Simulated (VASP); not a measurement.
# Which native defect does Gd3Sn7 form most easily?, part 2 of 7

Aim: formation energies of the vacancies and antisites of Gd3Sn7, in the two limits of its composition. The start is a cell from a database of measured crystal structures.

VASP 6.6.1, plane waves and PAW; the level of theory is named at each step.

Still holding for the runs below: The data set Gd_3 holds the 4f electrons frozen in the core, so no f bands or f moments appear. The k-mesh is coarse for a metal.

So far. Step 2 (The host at zero pressure): The run ended after 16 ionic steps, 0.498 eV below its first step, once forces and stress met EDIFFG = -0.03.

**3. The supercell without the defect**

Level of this step: LDA, 4f electrons in the core; plane waves and PAW (Gd_3, Sn) (VASP).

System of this step: Gd3Sn7. The structure is orthorhombic, space group Cmmm (No. 65). Conventional cell: a = 4.364 Å, b = 25.899 Å, c = 4.364 Å, α = 90.00°, β = 90.00°, γ = 90.00°. Gd has 10 Sn at 3.14 to 3.38 Å nearest. Nearest to Gd lie 12 Sn at 3.09 to 3.33 Å. Nearest to Sn lie 4 Gd at 3.09 Å and 8 Sn at 3.33 Å. Sn has 6 Sn at 3.09 to 3.33 Å and 4 Gd at 3.22 to 3.33 Å nearest. Sn has 2 Sn at 2.95 Å and 6 Gd at 3.14 to 3.38 Å nearest. Farther neighbours are not listed.

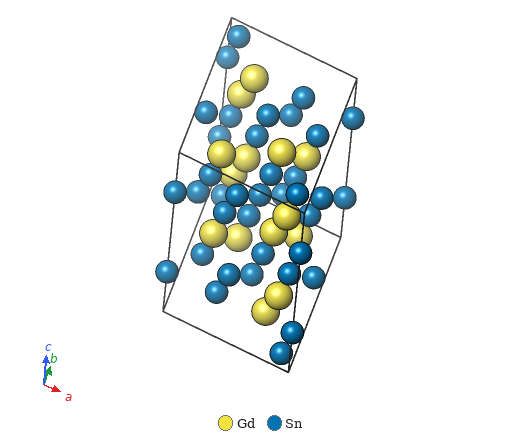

The cell of this step (gadolinium yellow, tin blue). Some periodic images of atoms are drawn too.

The same cell, mesh and cutoff without the defect give the energy to subtract and, in a gapped host, the band edges to count from, so that most errors cancel.

File INCAR:

```
SYSTEM = Gd3Sn7
PREC = Normal
ENCUT = 300
EDIFF = 1E-05
NELM = 120
ISMEAR = 1
SIGMA = 0.2
LREAL = Auto
ALGO = Fast
GGA = CA
NBANDS = 144
LASPH = .TRUE.
LORBIT = 11
LWAVE = .FALSE.
LCHARG = .FALSE.
KPAR = 4
NCORE = 2
```

File POSCAR:

```
Gd3Sn7
1.0
    2.1818620484     12.9496022637      4.3639213665
    2.1818620484    -12.9496022637      4.3639213665
    8.7274481936      0.0000000000      0.0000000000
Gd Sn
12 28
Direct
    0.1886862766      0.8113137234      0.2500000000
    0.1886862766      0.8113137234      0.7500000000
    0.6886862766      0.3113137234      0.5000000000
    0.6886862766      0.3113137234      0.0000000000
    0.8113137234      0.1886862766      0.2500000000
    0.8113137234      0.1886862766      0.7500000000
    0.3113137234      0.6886862766      0.5000000000
    0.3113137234      0.6886862766      0.0000000000
    0.2500000000      0.2500000000      0.8750000000
    0.2500000000      0.2500000000      0.3750000000
    0.7500000000      0.7500000000      0.1250000000
    0.7500000000      0.7500000000      0.6250000000
    0.0000000000      0.0000000000      0.2500000000
    0.0000000000      0.0000000000      0.7500000000
    0.5000000000      0.5000000000      0.5000000000
    0.5000000000      0.5000000000      0.0000000000
    0.3470145512      0.1529854488      0.1250000000
    0.3470145512      0.1529854488      0.6250000000
    0.8470145512      0.6529854488      0.3750000000
    0.8470145512      0.6529854488      0.8750000000
    0.1529854488      0.3470145512      0.1250000000
    0.1529854488      0.3470145512      0.6250000000
    0.6529854488      0.8470145512      0.3750000000
    0.6529854488      0.8470145512      0.8750000000
    0.4029211013      0.5970788987      0.2500000000
    0.4029211013      0.5970788987      0.7500000000
    0.9029211013      0.0970788987      0.5000000000
    0.9029211013      0.0970788987      0.0000000000
    0.5970788987      0.4029211013      0.2500000000
    0.5970788987      0.4029211013      0.7500000000
    0.0970788987      0.9029211013      0.5000000000
    0.0970788987      0.9029211013      0.0000000000
    0.5384150454      0.9615849546      0.1250000000
    0.5384150454      0.9615849546      0.6250000000
    0.0384150454      0.4615849546      0.3750000000
    0.0384150454      0.4615849546      0.8750000000
    0.9615849546      0.5384150454      0.1250000000
    0.9615849546      0.5384150454      0.6250000000
    0.4615849546      0.0384150454      0.3750000000
    0.4615849546      0.0384150454      0.8750000000
```

File KPOINTS:

```
Automatic mesh
0
Gamma
3 3 3
0 0 0
```

PAW data sets: Gd_3 and Sn (PBE family, release 64).

On the command line:

```bash
> mpirun -np 8 vasp_std
```

Output:

```text
[banner, memory and clock lines left out]
running    8 mpi-ranks, on    1 nodes
 distrk:  each k-point on    2 cores,    4 groups
 distr:  one band on    2 cores,    1 groups

 POSCAR found type information on POSCAR GdSn
 POSCAR found :  2 types and      40 ions
 [... a notice as in an earlier step ...]

 LDA part: xc-table for (Slater(with rela. corr.)+CA(PZ))
 , standard interpolation
 POSCAR, INCAR and KPOINTS ok, starting setup
 FFT: planning ... GRIDC
 FFT: planning ... GRID_SOFT
 FFT: planning ... GRID
 WAVECAR not read
 entering main loop
       N       E                     dE             d eps       ncg     rms          rms(c)
DAV:   1     0.812572197533E+03    0.81257E+03   -0.65483E+04  2912   0.845E+02
DAV:   2    -0.129277191169E+03   -0.94185E+03   -0.89260E+03  3352   0.238E+02
DAV:   3    -0.214463045396E+03   -0.85186E+02   -0.82454E+02  3760   0.540E+01
DAV:   4    -0.217339419675E+03   -0.28764E+01   -0.28345E+01  3528   0.101E+01
DAV:   5    -0.217451136770E+03   -0.11172E+00   -0.11143E+00  3888   0.173E+00    0.775E+01
RMM:   6    -0.215536914596E+03    0.19142E+01   -0.20687E+00  3359   0.179E+00    0.456E+01
RMM:   7    -0.214992039609E+03    0.54487E+00   -0.24657E+00  3497   0.230E+00    0.271E+00
RMM:   8    -0.214817116215E+03    0.17492E+00   -0.43303E-01  3516   0.115E+00    0.952E-01
RMM:   9    -0.214799273917E+03    0.17842E-01   -0.12748E-01  3807   0.575E-01    0.380E-01
RMM:  10    -0.214800456291E+03   -0.11824E-02   -0.19480E-02  4047   0.237E-01    0.269E-01
RMM:  11    -0.214800514618E+03   -0.58327E-04   -0.25087E-03  4059   0.834E-02    0.112E-01
RMM:  12    -0.214800503320E+03    0.11299E-04   -0.52869E-04  3640   0.421E-02    0.558E-02
RMM:  13    -0.214800491723E+03    0.11596E-04   -0.19660E-04  3653   0.206E-02    0.139E-02
RMM:  14    -0.214800493391E+03   -0.16675E-05   -0.29946E-05  2704   0.888E-03
   1 F= -.21480049E+03 E0= -.21479549E+03  d E =-.150077E-01
```

The job ended after 1.9 min (8 MPI ranks of Intel Xeon Platinum 8259CL at 2.50GHz (Skylake/Cascade Lake), shared host; peak memory 2.9 GiB; 14 min of CPU time).

From OUTCAR (step 3):

```text
  LATTYP: Found a base centered monoclinic cell.
 ALAT       =     9.7579366039
 B/A-ratio  =     2.6541681483
 C/A-ratio  =     0.8943948447
 COS(beta)  =    -0.4471974224

 Subroutine GETGRP returns: Found  4 space group operations
 (whereof  4 operations were pure point group operations)

The static configuration has the point symmetry C_2h.

 Found     10 irreducible k-points:

   k-points           NKPTS =     10   k-points in BZ     NKDIM =     10   number of bands    NBANDS=    144

   dimension x,y,z NGX =    60 NGY =   60 NGZ =   40
   dimension x,y,z NGXF=   120 NGYF=  120 NGZF=   80

   ENCUT  =  300.0 eV  22.05 Ry    4.70 a.u.  19.54 19.54 12.33*2*pi/ulx,y,z

   NELECT =     220.0000    total number of electrons

 E-fermi :   5.5078

 k-point     1 :       0.0000    0.0000    0.0000
  band No.  band energies     occupation
    ...
    105       4.7072      2.00000
    106       4.9731      2.00103
    107       5.1690      2.03761
    108       5.2244      2.06226
    109       5.5086      0.99313
    110       5.6448      0.09102
    111       5.6896     -0.02585
    112       5.8060     -0.05612
    113       5.9574     -0.00662
    114       6.0985     -0.00024
    ...

 k-point     2 :       0.3333    0.0000    0.0000
  band No.  band energies     occupation
    ...
    105       5.0474      2.00535
    106       5.0484      2.00546
    107       5.1162      2.01827
    108       5.2086      2.05566
    109       5.4455      1.49993
    110       5.5894      0.36902
    111       5.8309     -0.04470
    112       5.8310     -0.04465
    113       5.8643     -0.03024
    114       5.8795     -0.02459
    ...

  Total       -4.6698327      1.8716559      2.1176526      0.0000000      0.0000000     -0.1498826
  in kB       -7.5850995      3.0400867      3.4396533      0.0000000      0.0000000     -0.2434508
  external PRESSURE =      -0.3684532 kB  Pullay stress =       0.0000000 kB

  energy-cutoff  :      300.00
  volume of cell :      986.39
      direct lattice vectors                 reciprocal lattice vectors
     2.181862048 12.949602264  4.363921366     0.000000000  0.038611224  0.114575850
     2.181862048-12.949602264  4.363921366     0.000000000 -0.038611224  0.114575850
     8.727448194  0.000000000  0.000000000     0.114581030  0.000000000 -0.057287925

 POSITION                                       TOTAL-FORCE (eV/Angst)
 -----------------------------------------------------------------------------------
      4.36372     -8.06278      4.36392        -0.000000     -0.007195     -0.000000
      8.72745     -8.06278      4.36392        -0.000000     -0.007195     -0.000000
      6.54559      4.88682      4.36392         0.000000     -0.007195     -0.000000
      2.18186      4.88682      4.36392        -0.000000     -0.007195     -0.000000
      4.36372      8.06278      4.36392         0.000000      0.007195     -0.000000
      8.72745      8.06278      4.36392        -0.000000      0.007195     -0.000000
      6.54559     -4.88682      4.36392        -0.000000      0.007195     -0.000000
      2.18186     -4.88682      4.36392        -0.000000      0.007195     -0.000000
      8.72745      0.00000      2.18196         0.000000     -0.000000      0.000000
      4.36372      0.00000      2.18196         0.000000     -0.000000      0.000000
      4.36372      0.00000      6.54588         0.000000     -0.000000      0.000000
      8.72745      0.00000      6.54588         0.000000     -0.000000     -0.000000
      2.18186      0.00000      0.00000         0.000000     -0.000000     -0.000000
      6.54559      0.00000      0.00000         0.000000     -0.000000      0.000000
      6.54559      0.00000      4.36392         0.000000     -0.000000     -0.000000
      2.18186      0.00000      4.36392         0.000000     -0.000000     -0.000000
      2.18186      2.51260      2.18196        -0.000000     -0.007910     -0.000000
      6.54559      2.51260      2.18196        -0.000000     -0.007910     -0.000000
      6.54559      2.51260      6.54588         0.000000     -0.007910     -0.000000
     10.90931      2.51260      6.54588        -0.000000     -0.007910     -0.000000
      2.18186     -2.51260      2.18196        -0.000000      0.007910     -0.000000
      6.54559     -2.51260      2.18196         0.000000      0.007910     -0.000000
      6.54559     -2.51260      6.54588        -0.000000      0.007910     -0.000000
     10.90931     -2.51260      6.54588        -0.000000      0.007910     -0.000000
      4.36372     -2.51427      4.36392        -0.000000      0.035974     -0.000000
      8.72745     -2.51427      4.36392         0.000000      0.035974     -0.000000
      6.54559     10.43534      4.36392         0.000000      0.035974     -0.000000
      2.18186     10.43534      4.36392        -0.000000      0.035974     -0.000000
      4.36372      2.51427      4.36392         0.000000     -0.035974     -0.000000
      8.72745      2.51427      4.36392        -0.000000     -0.035974     -0.000000
      6.54559    -10.43534      4.36392         0.000000     -0.035974     -0.000000
      2.18186    -10.43534      4.36392        -0.000000     -0.035974     -0.000000
      4.36372     -5.47988      6.54588        -0.000000      0.012413     -0.000000
      8.72745     -5.47988      6.54588        -0.000000      0.012413     -0.000000
      4.36372     -5.47988      2.18196         0.000000      0.012413     -0.000000
      8.72745     -5.47988      2.18196         0.000000      0.012413     -0.000000
      4.36372      5.47988      6.54588         0.000000     -0.012413     -0.000000
      8.72745      5.47988      6.54588        -0.000000     -0.012413     -0.000000
      4.36372      5.47988      2.18196        -0.000000     -0.012413     -0.000000
      8.72745      5.47988      2.18196         0.000000     -0.012413     -0.000000
 -----------------------------------------------------------------------------------
    total drift:                                0.000000     -0.000000      0.000000

  FREE ENERGIE OF THE ION-ELECTRON SYSTEM (eV)
  ---------------------------------------------------
  free  energy   TOTEN  =      -214.8004933907 eV

  energy  without entropy=     -214.7854857015  energy(sigma->0) =     -214.79549083

 total charge
# of ion       s       p       d       tot
------------------------------------------
    1        0.220   6.365   1.307   7.892
    2        0.220   6.365   1.307   7.892
    3        0.220   6.365   1.307   7.892
    4        0.220   6.365   1.307   7.892
    5        0.220   6.365   1.307   7.892
    6        0.220   6.365   1.307   7.892
    7        0.220   6.365   1.307   7.892
    8        0.220   6.365   1.307   7.892
    9        0.221   6.362   1.399   7.982
   10        0.221   6.362   1.399   7.982
   11        0.221   6.362   1.399   7.982
   12        0.221   6.362   1.399   7.982
   13        1.487   1.600   0.134   3.221
   14        1.487   1.600   0.134   3.221
   15        1.487   1.600   0.134   3.221
   16        1.487   1.600   0.134   3.221
   17        1.445   1.638   0.127   3.210
   18        1.445   1.638   0.127   3.210
   19        1.445   1.638   0.127   3.210
   20        1.445   1.638   0.127   3.210
   21        1.445   1.638   0.127   3.210
   22        1.445   1.638   0.127   3.210
   23        1.445   1.638   0.127   3.210
   24        1.445   1.638   0.127   3.210
   25        1.444   1.647   0.125   3.215
   26        1.444   1.647   0.125   3.215
   27        1.444   1.647   0.125   3.215
   28        1.444   1.647   0.125   3.215
   29        1.444   1.647   0.125   3.215
   30        1.444   1.647   0.125   3.215
   31        1.444   1.647   0.125   3.215
   32        1.444   1.647   0.125   3.215
   33        1.437   1.786   0.110   3.333
   34        1.437   1.786   0.110   3.333
   35        1.437   1.786   0.110   3.333
   36        1.437   1.786   0.110   3.333
   37        1.437   1.786   0.110   3.333
[...]
--------------------------------------------------
tot         43.201 123.340  19.474 186.016

[... 7 further parts left out ...]
```

Numbers from this step:

```yaml
electronic_cycles: 14
electrons: 220
free_energy_toten: -214.8005 eV
energy_at_zero_smearing: -214.7955 eV
fermi_energy: 5.508 eV
```

The host is treated as a metal, as its relaxation found a gap under 0.3 eV or none, and only the neutral defect is run.

(Part 2 of 7 ends here.)

[Lines on the potential files, build, host, timing and source positions are cut from VASP's logs without a mark.]

[Logs are printed without paths, hosts, clocks, repeated set-up lines and the standing remarks that a program may print on its own settings, such as how far it seeks lower states.]

[Hosts, paths, dates, database ids (printed as entryN), source tags and the programs' standing remarks are cut or masked in the printed files.]

[Runs that stopped without an error message from VASP are left out.]

[In band tables of VASP the shares of atoms and orbitals are scaled to a sum of 1 inside the atoms' spheres.]
